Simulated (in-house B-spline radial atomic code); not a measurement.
# Sb⁺: excited configurations

Aim: the energies of several excited configurations of Sb⁺ above a reference configuration, each from its own self-consistent run.

The numbers are computed with in-house B-spline radial atomic code version 1 (Dirac-Hartree-Fock, average of configuration, Fermi nucleus, basis-set limit), except any that are marked as measured or tabulated.

### 1 Starting point

```
element       : antimony (Z = 51)
charge        : +1
electrons     : 50
configuration : [Kr] 4d10 5s2 5p2
Hamiltonian   : Dirac-Coulomb
nucleus       : Fermi, rms radius 4.680 fm
```

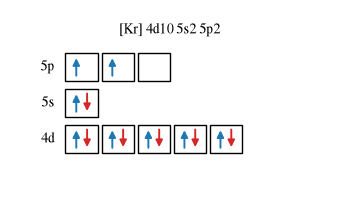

Occupation of the outer shells (arrows by Hund's rule).

The boxes draw the filling by Hund's rule, which heavy ions in jj coupling don't follow; these runs average over all states of the configuration.

The run's settings:

```ini
Z = 51
electrons = 50.0
configuration = [Kr] 4d10 5s2 5p2
hamiltonian = dirac
method = hf
spin_polarised = False
nucleus = fermi
rms_radius = 4.6802
mass_number = 121
atomic_mass = 120.903811353
speed_of_light = 137.035999084
```

This reference run was done before. Its total energy is -6480.239486 hartree, and its levels are (the highest eight at most):

| orbital | occupation | energy (eV) | <r> (bohr) |
| --- | --- | --- | --- |
| 4s1/2 | 2 | -185.11 | 0.7932 |
| 4p1/2 | 2 | -138.26 | 0.8368 |
| 4p3/2 | 4 | -129.31 | 0.8637 |
| 4d3/2 | 4 | -53.525 | 1.015 |
| 4d5/2 | 6 | -52.179 | 1.028 |
| 5s1/2 | 2 | -24.525 | 2.214 |
| 5p1/2 | 0.666667 | -16.197 | 2.637 |
| 5p3/2 | 1.33333 | -15.475 | 2.727 |

### 2 [Ar] 3d9 4s2 4p6 4d10 5s2 5p2 7s1

The settings differ from step 1 so:

```diff
@@ -2,3 +2,3 @@
 electrons = 50.0
-configuration = [Kr] 4d10 5s2 5p2
+configuration = [Ar] 3d9 4s2 4p6 4d10 5s2 5p2 7s1
 hamiltonian = dirac
```

The program writes no log. Results of the run, from its result record (rounded, main fields):

```text
status: converged
scf [iteration, energy, orbital gradient]:
  - [1, -6454.19883968, 0.58]
  - [2, -6458.25292275, 0.303]
  - [3, -6460.07228591, 0.066]
  - [4, -6460.17251216, 0.0145]
  - [5, -6460.17709132, 0.00794]
  - [6, -6460.17861032, 0.000427]
  - [7, -6460.17861815, 0.000217]
  - [8, -6460.17861901, 1.48e-05]
  - [9, -6460.17861901, 5.98e-07]
  - [10, -6460.17861901, 4.1e-08]
energy [hartree]: {"total": -6460.17861902, "kinetic": 6819.05054524, "nuclear": -15626.3185207, "coulomb": 2510.63060039, "exact_exchange": -163.541243925}
breit [hartree]: {"gaunt": 5.266218, "retardation": -0.539775, "frequency_dependence": -0.04783186}
qed [hartree]: {"self_energy": 3.584913, "uehling": -0.4743663, "wichmann_kroll": 0.01015118}
recoil [hartree]: 0.01995163
total_with_corrections [hartree]: -6452.35935834
orbitals [hartree, bohr; first row names the columns]:
  - ["name", "occ", "eps", "<r>"]
  - ["1s1/2", 2.0, -1129.3247, 0.028416]
  - ["2s1/2", 2.0, -177.26232, 0.12198]
  - ["2p1/2", 2.0, -165.50193, 0.1033]
  - ["2p3/2", 4.0, -156.20502, 0.10873]
  - ["3s1/2", 2.0, -37.553566, 0.32655]
  - ["3p1/2", 2.0, -32.698446, 0.31741]
  - ["3p3/2", 4.0, -30.906444, 0.32816]
  - ["3d3/2", 3.6, -22.622252, 0.30172]
  - ["3d5/2", 5.4, -22.253254, 0.30519]
  - ["4s1/2", 2.0, -7.546828, 0.77733]
  - ["4p1/2", 2.0, -5.7956937, 0.81583]
  - ["4p3/2", 4.0, -5.4468186, 0.84132]
  - ["4d3/2", 4.0, -2.5898199, 0.96028]
  - ["4d5/2", 6.0, -2.5348379, 0.97164]
  - ["5s1/2", 2.0, -1.2281216, 2.0408]
  - ["5p1/2", 0.66667, -0.87755594, 2.3456]
  - ["5p3/2", 1.3333, -0.84146667, 2.4173]
  - ["7s1/2", 1.0, -0.14988165, 10.164]
sum_r [bohr^k]: {"-1": 306.4018, "1": 41.53229, "2": 156.3838}
energy_minus_base [hartree]: 20.060867
energy_minus_base_with_corrections [hartree]: 20.0523531
```

Run time: 1.5 s. Hardware: 1 thread, shared host.

energy_minus_base is the energy less that of the reference run.

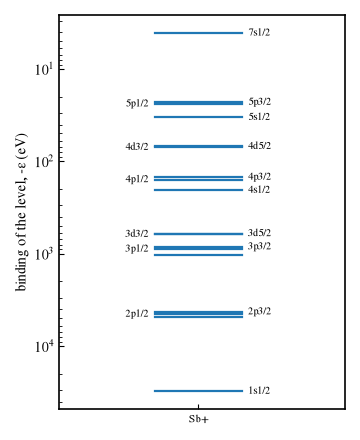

Orbital energies of this run on a logarithmic scale.

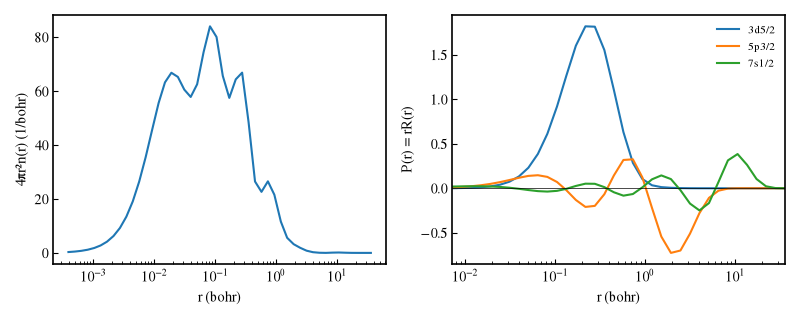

Radial density (left) and the radial functions of 3d5/2, 5p3/2, 7s1/2 (right).

Clear maxima of the radial density (full grid of the record): 0.019, 0.082, 0.28, 0.73, 11 bohr.

### 3 Run with [Ar] 3d10 4s2 4p5 4d10 5s2 5p2 6s1

The settings differ from step 2 so:

```diff
@@ -2,3 +2,3 @@
 electrons = 50.0
-configuration = [Ar] 3d9 4s2 4p6 4d10 5s2 5p2 7s1
+configuration = [Ar] 3d10 4s2 4p5 4d10 5s2 5p2 6s1
 hamiltonian = dirac
```

Result record:

```text
status: converged
scf [iteration, energy, orbital gradient]:
  - [1, -6471.66095813, 0.581]
  - [2, -6474.46158403, 0.208]
  - [3, -6475.76096427, 0.0429]
  - [4, -6475.82957986, 0.0114]
  - [5, -6475.83287234, 0.00535]
  - [6, -6475.83386399, 0.000378]
  - [7, -6475.83387082, 0.000169]
  - [8, -6475.83387141, 1.39e-05]
  - [9, -6475.83387141, 5.69e-07]
  - [10, -6475.83387141, 3.38e-08]
energy [hartree]: {"total": -6475.83387141, "kinetic": 6833.88257244, "nuclear": -15689.7098133, "coulomb": 2545.58362367, "exact_exchange": -165.590254185}
breit [hartree]: {"gaunt": 5.271507, "retardation": -0.5396567, "frequency_dependence": -0.04750125}
qed [hartree]: {"self_energy": 3.582492, "uehling": -0.4741468, "wichmann_kroll": 0.01014639}
recoil [hartree]: 0.01994272
total_with_corrections [hartree]: -6468.01108874
orbitals [hartree, bohr; first row names the columns]:
  - ["name", "occ", "eps", "<r>"]
  - ["1s1/2", 2.0, -1128.0191, 0.028414]
  - ["2s1/2", 2.0, -175.89033, 0.12203]
  - ["2p1/2", 2.0, -164.12862, 0.10336]
  - ["2p3/2", 4.0, -154.83376, 0.10879]
  - ["3s1/2", 2.0, -36.705597, 0.32845]
  - ["3p1/2", 2.0, -31.848445, 0.32001]
  - ["3p3/2", 4.0, -30.083754, 0.33098]
  - ["3d3/2", 4.0, -21.631864, 0.30212]
  - ["3d5/2", 6.0, -21.270374, 0.30563]
  - ["4s1/2", 2.0, -7.2271127, 0.78716]
  - ["4p1/2", 1.6667, -5.5681566, 0.82709]
  - ["4p3/2", 3.3333, -5.2345974, 0.85277]
  - ["4d3/2", 4.0, -2.3872604, 0.98764]
  - ["4d5/2", 6.0, -2.3354602, 0.99916]
  - ["5s1/2", 2.0, -1.1375781, 2.0563]
  - ["5p1/2", 0.66667, -0.7863288, 2.3846]
  - ["5p3/2", 1.3333, -0.75084568, 2.4613]
  - ["6s1/2", 1.0, -0.29120271, 5.3625]
sum_r [bohr^k]: {"-1": 307.6447, "1": 36.69355, "2": 74.06532}
energy_minus_base [hartree]: 4.40561456
energy_minus_base_with_corrections [hartree]: 4.40062267
```

Wall time 1.5 s (1 thread, shared host).

### 4 [Ar] 3d10 4s2 4p5 4d10 5s2 5p2 5g1

The settings differ from step 3 so:

```diff
@@ -2,3 +2,3 @@
 electrons = 50.0
-configuration = [Ar] 3d10 4s2 4p5 4d10 5s2 5p2 6s1
+configuration = [Ar] 3d10 4s2 4p5 4d10 5s2 5p2 5g1
 hamiltonian = dirac
```

Result record:

```text
status: converged
scf [iteration, energy, orbital gradient]:
  - [1, -6471.37189552, 0.581]
  - [2, -6474.39395211, 0.207]
  - [3, -6475.55092226, 0.045]
  - [4, -6475.61856551, 0.013]
  - [5, -6475.62223605, 0.00594]
  - [6, -6475.62327859, 0.000443]
  - [7, -6475.6232868, 0.000187]
  - [8, -6475.62328742, 2.03e-05]
  - [9, -6475.62328742, 1.38e-06]
  - [10, -6475.62328742, 1.67e-07]
energy [hartree]: {"total": -6475.62328742, "kinetic": 6833.65627776, "nuclear": -15683.0119814, "coulomb": 2539.30573874, "exact_exchange": -165.573322486}
breit [hartree]: {"gaunt": 5.271443, "retardation": -0.5396561, "frequency_dependence": -0.04750395}
qed [hartree]: {"self_energy": 3.582365, "uehling": -0.474131, "wichmann_kroll": 0.01014606}
recoil [hartree]: 0.01994199
total_with_corrections [hartree]: -6467.80068183
orbitals [hartree, bohr; first row names the columns]:
  - ["name", "occ", "eps", "<r>"]
  - ["1s1/2", 2.0, -1128.1489, 0.028414]
  - ["2s1/2", 2.0, -176.01934, 0.12203]
  - ["2p1/2", 2.0, -164.25796, 0.10336]
  - ["2p3/2", 4.0, -154.96308, 0.10879]
  - ["3s1/2", 2.0, -36.834131, 0.32845]
  - ["3p1/2", 2.0, -31.977385, 0.32001]
  - ["3p3/2", 4.0, -30.212688, 0.33098]
  - ["3d3/2", 4.0, -21.760903, 0.30212]
  - ["3d5/2", 6.0, -21.399415, 0.30563]
  - ["4s1/2", 2.0, -7.3544068, 0.78719]
  - ["4p1/2", 1.6667, -5.6961733, 0.82695]
  - ["4p3/2", 3.3333, -5.3625567, 0.8526]
  - ["4d3/2", 4.0, -2.5147693, 0.98715]
  - ["4d5/2", 6.0, -2.4629357, 0.99865]
  - ["5s1/2", 2.0, -1.2566754, 2.0531]
  - ["5p1/2", 0.66667, -0.90650725, 2.3584]
  - ["5p3/2", 1.3333, -0.87023337, 2.4299]
  - ["5g7/2", 0.44444, -0.080023386, 13.739]
  - ["5g9/2", 0.55556, -0.080023677, 13.739]
sum_r [bohr^k]: {"-1": 307.5134, "1": 44.99817, "2": 247.6591}
energy_minus_base [hartree]: 4.61619855
energy_minus_base_with_corrections [hartree]: 4.61102958
```

Wall time 3.8 s (1 thread, shared host).

### 5 Run with [Ar] 3d10 4s2 4p5 4d10 5s2 5p2 8g1

The settings differ from step 4 so:

```diff
@@ -2,3 +2,3 @@
 electrons = 50.0
-configuration = [Ar] 3d10 4s2 4p5 4d10 5s2 5p2 5g1
+configuration = [Ar] 3d10 4s2 4p5 4d10 5s2 5p2 8g1
 hamiltonian = dirac
```

Result record:

```text
status: converged
scf [iteration, energy, orbital gradient]:
  - [1, -6471.32297805, 0.581]
  - [2, -6474.34521794, 0.207]
  - [3, -6475.50216779, 0.045]
  - [4, -6475.56980817, 0.013]
  - [5, -6475.57347795, 0.00594]
  - [6, -6475.57452049, 0.000443]
  - [7, -6475.57452869, 0.000187]
  - [8, -6475.57452931, 2.03e-05]
  - [9, -6475.57452932, 1.38e-06]
  - [10, -6475.57452932, 1.68e-07]
energy [hartree]: {"total": -6475.57452932, "kinetic": 6833.60752154, "nuclear": -15680.5243933, "coulomb": 2536.91566552, "exact_exchange": -165.573323074}
breit [hartree]: {"gaunt": 5.271443, "retardation": -0.5396561, "frequency_dependence": -0.04750395}
qed [hartree]: {"self_energy": 3.582365, "uehling": -0.474131, "wichmann_kroll": 0.01014606}
recoil [hartree]: 0.01994177
total_with_corrections [hartree]: -6467.75192391
orbitals [hartree, bohr; first row names the columns]:
  - ["name", "occ", "eps", "<r>"]
  - ["1s1/2", 2.0, -1128.1976, 0.028414]
  - ["2s1/2", 2.0, -176.06812, 0.12203]
  - ["2p1/2", 2.0, -164.30673, 0.10336]
  - ["2p3/2", 4.0, -155.01186, 0.10879]
  - ["3s1/2", 2.0, -36.882908, 0.32845]
  - ["3p1/2", 2.0, -32.026162, 0.32001]
  - ["3p3/2", 4.0, -30.261465, 0.33098]
  - ["3d3/2", 4.0, -21.80968, 0.30212]
  - ["3d5/2", 6.0, -21.448191, 0.30563]
  - ["4s1/2", 2.0, -7.4031839, 0.78719]
  - ["4p1/2", 1.6667, -5.7449504, 0.82695]
  - ["4p3/2", 3.3333, -5.4113338, 0.8526]
  - ["4d3/2", 4.0, -2.5635464, 0.98715]
  - ["4d5/2", 6.0, -2.5117129, 0.99865]
  - ["5s1/2", 2.0, -1.3054547, 2.0531]
  - ["5p1/2", 0.66667, -0.95528621, 2.3584]
  - ["5p3/2", 1.3333, -0.91901186, 2.4299]
  - ["8g7/2", 0.44444, -0.031265308, 42.968]
  - ["8g9/2", 0.55556, -0.031265539, 42.967]
sum_r [bohr^k]: {"-1": 307.4646, "1": 74.22665, "2": 2126.932}
energy_minus_base [hartree]: 4.66495665
energy_minus_base_with_corrections [hartree]: 4.65978749
```

It took 6.2 s on 1 thread, shared host.

### 6 [Ar] 3d10 4s2 4p5 4d10 5s2 5p2 9g1

The settings differ from step 5 so:

```diff
@@ -2,3 +2,3 @@
 electrons = 50.0
-configuration = [Ar] 3d10 4s2 4p5 4d10 5s2 5p2 8g1
+configuration = [Ar] 3d10 4s2 4p5 4d10 5s2 5p2 9g1
 hamiltonian = dirac
```

Result record:

```text
status: converged
scf [iteration, energy, orbital gradient]:
  - [1, -6471.31637373, 0.581]
  - [2, -6474.33866923, 0.207]
  - [3, -6475.49560716, 0.045]
  - [4, -6475.56324628, 0.013]
  - [5, -6475.56691577, 0.00594]
  - [6, -6475.56795831, 0.000443]
  - [7, -6475.56796651, 0.000187]
  - [8, -6475.56796713, 2.03e-05]
  - [9, -6475.56796714, 1.38e-06]
  - [10, -6475.56796714, 1.68e-07]
energy [hartree]: {"total": -6475.56796714, "kinetic": 6833.60095935, "nuclear": -15680.1893429, "coulomb": 2536.59373966, "exact_exchange": -165.573323206}
breit [hartree]: {"gaunt": 5.271443, "retardation": -0.5396561, "frequency_dependence": -0.04750395}
qed [hartree]: {"self_energy": 3.582365, "uehling": -0.474131, "wichmann_kroll": 0.01014606}
recoil [hartree]: 0.01994174
total_with_corrections [hartree]: -6467.74536175
orbitals [hartree, bohr; first row names the columns]:
  - ["name", "occ", "eps", "<r>"]
  - ["1s1/2", 2.0, -1128.2042, 0.028414]
  - ["2s1/2", 2.0, -176.07469, 0.12203]
  - ["2p1/2", 2.0, -164.3133, 0.10336]
  - ["2p3/2", 4.0, -155.01843, 0.10879]
  - ["3s1/2", 2.0, -36.889478, 0.32845]
  - ["3p1/2", 2.0, -32.032731, 0.32001]
  - ["3p3/2", 4.0, -30.268035, 0.33098]
  - ["3d3/2", 4.0, -21.81625, 0.30212]
  - ["3d5/2", 6.0, -21.454761, 0.30563]
  - ["4s1/2", 2.0, -7.4097539, 0.78719]
  - ["4p1/2", 1.6667, -5.7515204, 0.82695]
  - ["4p3/2", 3.3333, -5.4179038, 0.8526]
  - ["4d3/2", 4.0, -2.5701165, 0.98715]
  - ["4d5/2", 6.0, -2.5182829, 0.99865]
  - ["5s1/2", 2.0, -1.3120254, 2.0531]
  - ["5p1/2", 0.66667, -0.96185673, 2.3584]
  - ["5p3/2", 1.3333, -0.92558219, 2.4299]
  - ["9g7/2", 0.44444, -0.024703155, 55.713]
  - ["9g9/2", 0.55556, -0.024703333, 55.712]
sum_r [bohr^k]: {"-1": 307.4581, "1": 86.97175, "2": 3540.741}
energy_minus_base [hartree]: 4.67151883
energy_minus_base_with_corrections [hartree]: 4.66634966
```

Run time: 8.6 s. Hardware: 1 thread, shared host.

### 7 [Kr] 4d10 5s1 5p2 5d1

The settings differ from step 6 so:

```diff
@@ -2,3 +2,3 @@
 electrons = 50.0
-configuration = [Ar] 3d10 4s2 4p5 4d10 5s2 5p2 9g1
+configuration = [Kr] 4d10 5s1 5p2 5d1
 hamiltonian = dirac
```

Result record:

```text
status: converged
scf [iteration, energy, orbital gradient]:
  - [1, -6476.64786298, 0.579]
  - [2, -6478.38525605, 0.199]
  - [3, -6479.55720419, 0.0328]
  - [4, -6479.59944899, 0.00492]
  - [5, -6479.60065045, 0.00344]
  - [6, -6479.60113955, 0.00014]
  - [7, -6479.60114138, 8.81e-05]
  - [8, -6479.60114174, 2.73e-06]
  - [9, -6479.60114174, 2.72e-07]
energy [hartree]: {"total": -6479.60114174, "kinetic": 6837.73113459, "nuclear": -15713.5004601, "coulomb": 2563.04792782, "exact_exchange": -166.879744069}
breit [hartree]: {"gaunt": 5.277812, "retardation": -0.5407598, "frequency_dependence": -0.04767075}
qed [hartree]: {"self_energy": 3.581154, "uehling": -0.473947, "wichmann_kroll": 0.01014223}
recoil [hartree]: 0.01993273
total_with_corrections [hartree]: -6471.77447803
orbitals [hartree, bohr; first row names the columns]:
  - ["name", "occ", "eps", "<r>"]
  - ["1s1/2", 2.0, -1127.5481, 0.028415]
  - ["2s1/2", 2.0, -175.45849, 0.12204]
  - ["2p1/2", 2.0, -163.69633, 0.10336]
  - ["2p3/2", 4.0, -154.40278, 0.10879]
  - ["3s1/2", 2.0, -36.301091, 0.32858]
  - ["3p1/2", 2.0, -31.452213, 0.31974]
  - ["3p3/2", 4.0, -29.688242, 0.33068]
  - ["3d3/2", 4.0, -21.225176, 0.30233]
  - ["3d5/2", 6.0, -20.863775, 0.30584]
  - ["4s1/2", 2.0, -6.9818661, 0.79401]
  - ["4p1/2", 2.0, -5.2659411, 0.83603]
  - ["4p3/2", 4.0, -4.9367087, 0.86262]
  - ["4d3/2", 4.0, -2.1493062, 1.0095]
  - ["4d5/2", 6.0, -2.0996176, 1.0221]
  - ["5s1/2", 1.0, -1.0568785, 2.1351]
  - ["5p1/2", 0.66667, -0.68643553, 2.5288]
  - ["5p3/2", 1.3333, -0.65683147, 2.6115]
  - ["5d3/2", 0.4, -0.24588738, 4.6871]
  - ["5d5/2", 0.6, -0.24496264, 4.7179]
sum_r [bohr^k]: {"-1": 308.1112, "1": 35.49587, "2": 66.39302}
energy_minus_base [hartree]: 0.638344235
energy_minus_base_with_corrections [hartree]: 0.637233379
```

It took 1.3 s on 1 thread, shared host.

### 8 All configurations in order

| net move | configuration | energy above the reference (eV) | with Breit, QED, recoil (eV) | largest <r> (bohr) |
| --- | --- | --- | --- | --- |
| 5s → 5d | [Kr] 4d10 5s1 5p2 5d1 | 17.370 | 17.340 | 4.72 |
| 4p → 6s | [Ar] 3d10 4s2 4p5 4d10 5s2 5p2 6s1 | 119.88 | 119.75 | 5.36 |
| 4p → 5g | [Ar] 3d10 4s2 4p5 4d10 5s2 5p2 5g1 | 125.61 | 125.47 | 13.7 |
| 4p → 8g | [Ar] 3d10 4s2 4p5 4d10 5s2 5p2 8g1 | 126.94 | 126.80 | 43.0 |
| 4p → 9g | [Ar] 3d10 4s2 4p5 4d10 5s2 5p2 9g1 | 127.12 | 126.98 | 55.7 |
| 3d → 7s | [Ar] 3d9 4s2 4p6 4d10 5s2 5p2 7s1 | 545.88 | 545.65 | 10.2 |

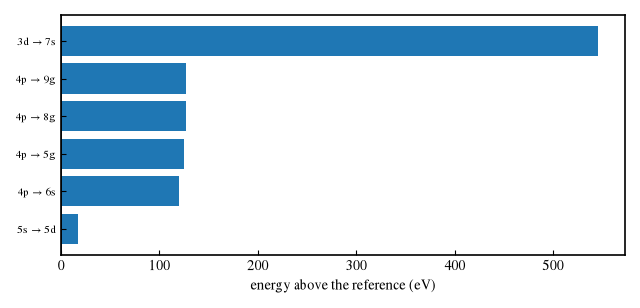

The configurations in order of energy, labelled by the net move of electrons.

Quantum defects of the promoted electron, δ = n − ζ/√(−2ε) with ζ = 2 and ε its orbital energy in hartree:

| promotion | δ |
| --- | --- |
| 4p → 6s | 3.379 |
| 4p → 8g | 0.002 |
| 4p → 9g | 0.002 |
| 3d → 7s | 3.347 |

What this shows: The lowest of them is 5s → 5d at 17.370 eV and the highest 3d → 7s at 545.88 eV. Koopmans' estimate of the ionisation threshold is 15.475 eV; 6 configurations exceed it by over 2 % and could autoionise. Of those tabulated, the defect is largest for 6s (3.38) and least for 8g (0.00): low angular momentum penetrates the core, high angular momentum stays outside it. Two partly filled shells share a symmetry and can mix in the average, which may lower the energy, for: 4p → 6s; 4p → 5g; 4p → 8g; 4p → 9g. These are averages over configurations, without correlation, not spectroscopic levels.
